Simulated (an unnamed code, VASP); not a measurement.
# Cross-check of SnTe between VASP and the unnamed code

Aim: how closely do two programs agree when they are given the same cell, functional and k mesh? The cell is taken from a series of runs on this material, whose earlier steps may have relaxed or scaled it; both programs get it as it stands.

Calculated with the unnamed code; plane waves, with VASP 6.6.1 beside it; zone-centre phonons at PBEsol.

### 1. Set-up

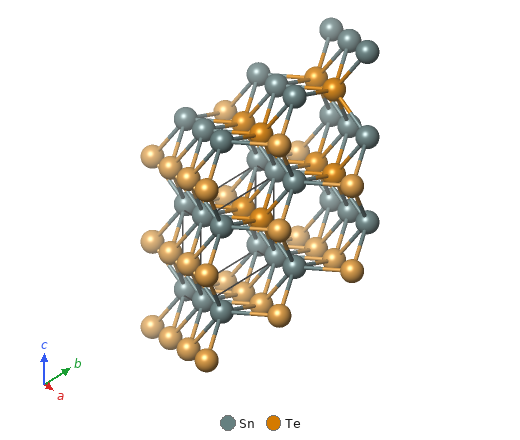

The starting structure, seen slightly off an axis (tin teal, tellurium orange). 2×2×2 cells are drawn. Some periodic images of atoms are drawn too.

As a file:

```cif
data_structure
_symmetry_space_group_name_H-M 'P 1'
_symmetry_Int_Tables_number 1
_cell_length_a 4.1315
_cell_length_b 4.1448
_cell_length_c 4.1448
_cell_angle_alpha 60.013
_cell_angle_beta 90.000
_cell_angle_gamma 90.000
_cell_volume 61.47
loop_
_atom_site_label
_atom_site_type_symbol
_atom_site_fract_x
_atom_site_fract_y
_atom_site_fract_z
_atom_site_occupancy
Sn1 Sn 0.00000 0.04168 0.04168 1
Te2 Te 0.50000 0.70832 0.70832 1
```

### 2. VASP: zone-centre phonons, PBEsol

Second derivatives magnify differences that forces hide, and they need a tight electronic threshold.

Lines of VASP's logs that name or quote its potential files are left out.

INCAR

```
SYSTEM = SnTe
PREC = Accurate
ENCUT = 500
EDIFF = 1E-08
NELM = 120
ISMEAR = 1
SIGMA = 0.2
LREAL = .FALSE.
ALGO = Normal
GGA = PS
NBANDS = 16
LORBIT = 11
LWAVE = .FALSE.
LCHARG = .FALSE.
ISIF = 2
IBRION = 8
LASPH = .TRUE.
GGA_COMPAT = .FALSE.
KPAR = 2
```

POSCAR

```
SnTe
1.0
    4.1314946846      0.0000000000      0.0000000000
    0.0000000000      2.0727956388      3.5892240312
    0.0000000000     -2.0727956388      3.5892240312
Sn Te
1 1
Direct
    0.0000000000      0.0416780021      0.0416780021
    0.5000000000      0.7083219979      0.7083219979
```

KPOINTS

```
Automatic mesh
0
Gamma
10 12 12
0 0 0
```

The projector-augmented-wave data sets are Sn_d and Te (PBE family, release 64).

Started as:

```
$ mpirun -np 2 vasp_std
```

Numbers of over 12 decimals in the logs are rounded to 6 here.

The program printed:

```text
[banner, memory and clock lines left out]
running    2 mpi-ranks, on    1 nodes
 distrk:  each k-point on    1 cores,    2 groups
 distr:  one band on    1 cores,    1 groups

 POSCAR found type information on POSCAR SnTe
 POSCAR found :  2 types and       2 ions
|                                                                             |
|               ----> ADVICE to this user running VASP <----                  |
|                                                                             |
|     You enforced a specific xc type in the INCAR file but a different       |
|     [... a line on the potential file left out ...]
|     I HOPE YOU KNOW WHAT YOU ARE DOING!                                     |
|                                                                             |

 LDA part: xc-table for (Slater+PW92), standard interpolation
 POSCAR, INCAR and KPOINTS ok, starting setup
 FFT: planning ... GRIDC
 FFT: planning ... GRID_SOFT
 FFT: planning ... GRID
 WAVECAR not read
 entering main loop
       N       E                     dE             d eps       ncg     rms          rms(c)
DAV:   1     0.117268729057E+03    0.11727E+03   -0.88285E+03  8272   0.149E+03
DAV:   2     0.140577010298E+01   -0.11586E+03   -0.11343E+03  9080   0.337E+02
DAV:   3    -0.791629228978E+01   -0.93221E+01   -0.92579E+01 10528   0.845E+01
DAV:   4    -0.815483672610E+01   -0.23854E+00   -0.23851E+00 10224   0.149E+01
DAV:   5    -0.816474145139E+01   -0.99047E-02   -0.99046E-02 12168   0.280E+00    0.511E+00
DAV:   6    -0.809649769500E+01    0.68244E-01   -0.15166E-01 11744   0.304E+00    0.321E+00
DAV:   7    -0.809206092231E+01    0.44368E-02   -0.41722E-02 11264   0.129E+00    0.803E-01
DAV:   8    -0.809121861782E+01    0.84230E-03   -0.59595E-03 10512   0.637E-01    0.140E-01
DAV:   9    -0.809125733486E+01   -0.38717E-04   -0.52248E-04 10856   0.164E-01    0.421E-02
DAV:  10    -0.809124910389E+01    0.82310E-05   -0.47222E-05 10944   0.527E-02    0.244E-02
DAV:  11    -0.809124899268E+01    0.11121E-06   -0.14593E-05 11480   0.340E-02    0.145E-02
DAV:  12    -0.809124851180E+01    0.48088E-06   -0.75041E-07  9840   0.773E-03    0.746E-03
DAV:  13    -0.809124835217E+01    0.15963E-06   -0.10458E-07 11616   0.346E-03    0.118E-03
DAV:  14    -0.809124839198E+01   -0.39811E-07   -0.24319E-08  7744   0.168E-03    0.450E-04
DAV:  15    -0.809124839862E+01   -0.66375E-08   -0.24825E-09  5504   0.429E-04
   1 F= -.80912484E+01 E0= -.80910549E+01  d E =-.580638E-03
 Linear response reoptimize wavefunctions to high precision
DAV:   1    -0.809124840206E+01   -0.34488E-08   -0.46172E-10  6232   0.187E-04
DAV:   2    -0.809124840207E+01   -0.77307E-11   -0.91590E-11  5424   0.104E-04
 Linear response DOF=           6
 Linear response progress:
  Degree of freedom:   1/  6
       N       E                     dE             d eps       ncg     rms          rms(c)
RMM:   1    -0.216715911087E+00   -0.21672E+00    0.28599E-01 15325   0.100E+01
RMM:   2    -0.221977844563E+00   -0.52619E-02   -0.11521E-02 22755   0.869E-01    0.960E-02
RMM:   3    -0.221831382812E+00    0.14646E-03   -0.97252E-04 24631   0.248E-01    0.528E-02
RMM:   4    -0.221549442444E+00    0.28194E-03   -0.80546E-05 24808   0.735E-02    0.103E-02
RMM:   5    -0.221530479677E+00    0.18963E-04   -0.72325E-06 25974   0.214E-02    0.355E-03
RMM:   6    -0.221535183545E+00   -0.47039E-05   -0.97591E-07 25137   0.690E-03    0.107E-03
RMM:   7    -0.221536387998E+00   -0.12045E-05   -0.31198E-08 25461   0.264E-03    0.504E-04
RMM:   8    -0.221532492184E+00    0.38958E-05   -0.17015E-08 25274   0.109E-03    0.111E-04
RMM:   9    -0.221532946852E+00   -0.45467E-06   -0.42375E-09 26532   0.402E-04    0.185E-05
RMM:  10    -0.221533015523E+00   -0.68672E-07   -0.23595E-09 27126   0.187E-04    0.112E-05
RMM:  11    -0.221532947362E+00    0.68162E-07    0.11930E-09 26371   0.101E-04    0.881E-06
RMM:  12    -0.221532955751E+00   -0.83897E-08   -0.20434E-09 27162   0.633E-05    0.297E-06
 first order change of Fermi-energy   0.58058E-04
 force on displaced ion       1 direction 1 :   0.453   0.000   0.000
 Linear response progress:
  Degree of freedom:   2/  6
       N       E                     dE             d eps       ncg     rms          rms(c)
RMM:   1    -0.213889965956E+00   -0.21389E+00    0.36588E-01 16949   0.110E+01
RMM:   2    -0.219012163539E+00   -0.51222E-02   -0.12121E-02 25607   0.879E-01    0.594E-02
RMM:   3    -0.218957608295E+00    0.54555E-04   -0.10102E-03 27536   0.250E-01    0.287E-02
RMM:   4    -0.218798417735E+00    0.15919E-03   -0.71650E-05 27930   0.684E-02    0.126E-02
RMM:   5    -0.218759068321E+00    0.39349E-04   -0.64491E-06 28124   0.209E-02    0.455E-03
RMM:   6    -0.218755853753E+00    0.32146E-05   -0.66663E-07 28217   0.644E-03    0.116E-03
RMM:   7    -0.218762905937E+00   -0.70522E-05   -0.21097E-07 28997   0.223E-03    0.324E-04
RMM:   8    -0.218761386659E+00    0.15193E-05    0.10232E-08 27955   0.861E-04    0.975E-05
RMM:   9    -0.218761161720E+00    0.22494E-06   -0.51878E-09 29736   0.372E-04    0.124E-05
RMM:  10    -0.218761224829E+00   -0.63109E-07   -0.16038E-08 30598   0.155E-04    0.934E-06
RMM:  11    -0.218761205679E+00    0.19150E-07   -0.24524E-10 29783   0.829E-05    0.177E-06
RMM:  12    -0.218761196926E+00    0.87529E-08   -0.72024E-09 30824   0.532E-05    0.995E-07
 first order change of Fermi-energy   0.73353E-04
 force on displaced ion       1 direction 2 :   0.000  -2.091  -0.005
 Linear response progress:
  Degree of freedom:   3/  6
       N       E                     dE             d eps       ncg     rms          rms(c)
RMM:   1    -0.213859252754E+00   -0.21386E+00    0.36612E-01  9845   0.110E+01
RMM:   2    -0.219007222147E+00   -0.51480E-02   -0.12167E-02 14854   0.880E-01    0.596E-02
RMM:   3    -0.218952160474E+00    0.55062E-04   -0.10133E-03 15977   0.250E-01    0.287E-02
RMM:   4    -0.218793614155E+00    0.15855E-03   -0.72119E-05 16307   0.682E-02    0.126E-02
RMM:   5    -0.218754061781E+00    0.39552E-04   -0.61891E-06 16424   0.205E-02    0.454E-03
RMM:   6    -0.218750887495E+00    0.31743E-05   -0.56171E-07 16393   0.622E-03    0.116E-03
RMM:   7    -0.218758132705E+00   -0.72452E-05   -0.50619E-08 16855   0.215E-03    0.326E-04
RMM:   8    -0.218757020185E+00    0.11125E-05   -0.16999E-08 16376   0.796E-04    0.134E-04
RMM:   9    -0.218756570854E+00    0.44933E-06   -0.10861E-08 16979   0.375E-04    0.154E-05
RMM:  10    -0.218756577602E+00   -0.67481E-08   -0.20316E-08 17782   0.155E-04    0.122E-05
 first order change of Fermi-energy  -0.35724E-04
 force on displaced ion       1 direction 3 :   0.000   0.000  -2.129
 Linear response progress:
  Degree of freedom:   4/  6
       N       E                     dE             d eps       ncg     rms          rms(c)
RMM:   1    -0.483120348170E-01   -0.48312E-01    0.70775E-02 27061   0.921E-01
RMM:   2    -0.486506453494E-01   -0.33861E-03   -0.21041E-03 22492   0.242E-01    0.819E-02
RMM:   3    -0.488392566387E-01   -0.18861E-03   -0.14105E-04 24560   0.662E-02    0.556E-02
RMM:   4    -0.491178879771E-01   -0.27863E-03   -0.24595E-05 24119   0.310E-02    0.476E-03
RMM:   5    -0.491086240437E-01    0.92639E-05   -0.83860E-07 24877   0.676E-03    0.303E-03
RMM:   6    -0.491060491888E-01    0.25749E-05   -0.10045E-07 24837   0.200E-03    0.704E-04
RMM:   7    -0.491057772570E-01    0.27193E-06   -0.40681E-09 25460   0.469E-04    0.247E-04
RMM:   8    -0.491062142628E-01   -0.43701E-06    0.26551E-07 25367   0.151E-04    0.439E-05
RMM:   9    -0.491058767784E-01    0.33748E-06    0.89367E-07 26452   0.584E-05    0.130E-05
RMM:  10    -0.491058793125E-01   -0.25341E-08    0.54010E-08 26063   0.217E-05    0.270E-06
 first order change of Fermi-energy   0.25434E-03
 force on displaced ion       2 direction 1 :   0.418   0.000   0.000
 Linear response progress:
  Degree of freedom:   5/  6
       N       E                     dE             d eps       ncg     rms          rms(c)
RMM:   1    -0.456812635550E-01   -0.45681E-01    0.56640E-02 29667   0.905E-01
RMM:   2    -0.457546039543E-01   -0.73340E-04   -0.18352E-03 24962   0.239E-01    0.474E-02
RMM:   3    -0.458391740293E-01   -0.84570E-04   -0.17955E-04 27539   0.700E-02    0.328E-02
RMM:   4    -0.459329533844E-01   -0.93779E-04   -0.14876E-05 27488   0.290E-02    0.688E-03
RMM:   5    -0.459469895447E-01   -0.14036E-04   -0.80796E-07 28060   0.642E-03    0.289E-03
RMM:   6    -0.459480256975E-01   -0.10362E-05   -0.34315E-08 27688   0.177E-03    0.506E-04
RMM:   7    -0.459465378814E-01    0.14878E-05   -0.29733E-08 28213   0.523E-04    0.251E-04
RMM:   8    -0.459468253885E-01   -0.28751E-06    0.16637E-07 27295   0.184E-04    0.405E-05
RMM:   9    -0.459468005035E-01    0.24885E-07    0.25578E-07 29780   0.575E-05    0.109E-05
RMM:  10    -0.459467790418E-01    0.21462E-07    0.14750E-07 30023   0.208E-05    0.212E-06
RMM:  11    -0.459467706798E-01    0.83621E-08    0.23237E-08 27602   0.117E-05    0.790E-07
 first order change of Fermi-energy   0.62278E-04
 force on displaced ion       2 direction 2 :   0.000  -2.129  -0.003
 Linear response progress:
  Degree of freedom:   6/  6
       N       E                     dE             d eps       ncg     rms          rms(c)
RMM:   1    -0.458289716932E-01   -0.45829E-01    0.55079E-02 17187   0.904E-01
RMM:   2    -0.457509112620E-01    0.78060E-04   -0.18457E-03 14638   0.240E-01    0.474E-02
RMM:   3    -0.458349623733E-01   -0.84051E-04   -0.17223E-04 16060   0.682E-02    0.328E-02
RMM:   4    -0.459298780357E-01   -0.94916E-04   -0.14545E-05 15921   0.290E-02    0.670E-03
RMM:   5    -0.459433944550E-01   -0.13516E-04   -0.10814E-06 16352   0.644E-03    0.290E-03
RMM:   6    -0.459444947344E-01   -0.11003E-05   -0.20477E-07 16063   0.177E-03    0.540E-04
RMM:   7    -0.459430413391E-01    0.14534E-05   -0.92871E-09 16416   0.515E-04    0.264E-04
RMM:   8    -0.459432536244E-01   -0.21229E-06    0.25611E-07 15927   0.188E-04    0.412E-05
RMM:   9    -0.459431983850E-01    0.55239E-07    0.28943E-07 17347   0.594E-05    0.144E-05
RMM:  10    -0.459431852819E-01    0.13103E-07    0.16852E-07 17106   0.240E-05    0.218E-06
RMM:  11    -0.459431746588E-01    0.10623E-07    0.28136E-08 16233   0.147E-05    0.129E-06
RMM:  12    -0.459431734157E-01    0.12431E-08    0.33490E-09 12649   0.118E-05    0.261E-07
 first order change of Fermi-energy   0.63432E-03
 force on displaced ion       2 direction 3 :   0.000   0.000  -2.129
 Linear response finished
```

Parts of OUTCAR (step 2):

```text
ion  position               nearest neighbor table
   1  0.000  0.042  0.042-   2 3.16   2 3.16   2 3.16   2 3.16   2 3.16   2 3.16
   2  0.500  0.708  0.708-   1 3.16   1 3.16   1 3.16   1 3.16   1 3.16   1 3.16

  LATTYP: Found a base centered orthorhombic cell.
 ALAT       =     4.1455912776
 B/A-ratio  =     1.7315860590
 C/A-ratio  =     0.9965996182

 Subroutine GETGRP returns: Found  4 space group operations
 (whereof  4 operations were pure point group operations)

The static configuration has the point symmetry C_2v.

 Found    258 irreducible k-points:

   k-points           NKPTS =    258   k-points in BZ     NKDIM =    258   number of bands    NBANDS=     16

   dimension x,y,z NGX =    30 NGY =   30 NGZ =   30
   dimension x,y,z NGXF=    60 NGYF=   60 NGZF=   60

   ENCUT  =  500.0 eV  36.75 Ry    6.06 a.u.   7.53  7.56  7.56*2*pi/ulx,y,z

   NELECT =      20.0000    total number of electrons

 k-points in reciprocal lattice and weights: Automatic mesh
   0.00000000  0.00000000  0.00000000       0.001
   0.10000000  0.00000000  0.00000000       0.001
   0.20000000  0.00000000  0.00000000       0.001
   0.30000000  0.00000000  0.00000000       0.001
   0.40000000  0.00000000  0.00000000       0.001
   0.50000000  0.00000000  0.00000000       0.001
   0.00000000  0.08333333  0.00000000       0.003
   0.10000000  0.08333333  0.00000000       0.006
   0.20000000  0.08333333  0.00000000       0.006
[...]
0.40000000  0.50000000  0.50000000       0.001
   0.50000000  0.50000000  0.50000000       0.001

 average (electrostatic) potential at core
       1-100.2412       2 -87.5143

  Total        0.0067927     -0.0028272     -0.0017778      0.0000000      0.0000000      0.0000000
  in kB        0.1770345     -0.0736833     -0.0463351      0.0000000      0.0000000      0.0000000
  external PRESSURE =       0.0190054 kB  Pullay stress =       0.0000000 kB

  energy-cutoff  :      500.00
  volume of cell :       61.47
      direct lattice vectors                 reciprocal lattice vectors
     4.131494685  0.000000000  0.000000000     0.242043153  0.000000000  0.000000000
     0.000000000  2.072795639  3.589224031     0.000000000  0.241220114  0.139305877
     0.000000000 -2.072795639  3.589224031     0.000000000 -0.241220114  0.139305877

 POSITION                                       TOTAL-FORCE (eV/Angst)
 -----------------------------------------------------------------------------------
      0.00000      0.00000      0.29918         0.000000      0.000000     -0.000010
      2.06575      0.00000      5.08465         0.000000      0.000000      0.000010
 -----------------------------------------------------------------------------------
    total drift:                               -0.000000     -0.000000     -0.000008

 Eigenvectors and eigenvalues of the dynamical matrix
 ----------------------------------------------------

   1 f  =    2.908699 THz    18.275896 2PiTHz   97.023761 cm-1    12.029408 meV
             X         Y         Z           dx          dy          dz
      0.000000  0.000000  0.299183     0.000000    0.000000    0.719728
      2.065747  0.000000  5.084653     0.000000    0.000000   -0.694256

   2 f  =    2.895255 THz    18.191425 2PiTHz   96.575317 cm-1    11.973808 meV
             X         Y         Z           dx          dy          dz
      0.000000  0.000000  0.299183     0.000000    0.716658    0.000000
      2.065747  0.000000  5.084653     0.000000   -0.697424    0.000000

   3 f  =    0.026143 THz     0.164261 2PiTHz    0.872035 cm-1     0.108118 meV
             X         Y         Z           dx          dy          dz
      0.000000  0.000000  0.299183    -0.679801    0.000000    0.000000
      2.065747  0.000000  5.084653    -0.733397    0.000000    0.000000

   4 f/i=    0.000111 THz     0.000699 2PiTHz    0.003709 cm-1     0.000460 meV
             X         Y         Z           dx          dy          dz
      0.000000  0.000000  0.299183     0.000000    0.000000   -0.694256
      2.065747  0.000000  5.084653     0.000000    0.000000   -0.719728

   5 f/i=    0.012882 THz     0.080942 2PiTHz    0.429707 cm-1     0.053277 meV
             X         Y         Z           dx          dy          dz
      0.000000  0.000000  0.299183     0.000000    0.697424    0.000000
      2.065747  0.000000  5.084653     0.000000    0.716658    0.000000

   6 f/i=    1.316414 THz     8.271274 2PiTHz   43.910852 cm-1     5.444249 meV
             X         Y         Z           dx          dy          dz
      0.000000  0.000000  0.299183    -0.733397    0.000000    0.000000
      2.065747  0.000000  5.084653     0.679801    0.000000    0.000000

 ELASTIC MODULI CONTR FROM IONIC RELAXATION (kBar)
 Direction    XX          YY          ZZ          XY          YZ          ZX
 --------------------------------------------------------------------------------
 XX          -0.0000     -0.0080      0.0081      0.0000      0.0000      0.0000
 YY          -0.0080    -18.2685     18.5439      0.0000      0.0000      0.0000
 ZZ           0.0081     18.5439    -18.8235      0.0000      0.0000      0.0000
 XY           0.0000      0.0000      0.0000      0.0000      0.0000      0.0000
 YZ           0.0000      0.0000      0.0000      0.0000    -29.5944      0.0000
 ZX           0.0000      0.0000      0.0000      0.0000      0.0000      0.0000
 --------------------------------------------------------------------------------
```

(Part 1 of 2 ends here.)

[Lines on the potential files, build, host, timing and source positions are cut from VASP's logs without a mark.]

[Logs are printed without paths, hosts, clocks, repeated set-up lines and the standing remarks that a program may print on its own settings, such as how far it seeks lower states.]

[Hosts, paths, dates, database ids (printed as entryN), source tags and the programs' standing remarks are cut or masked in the printed files.]
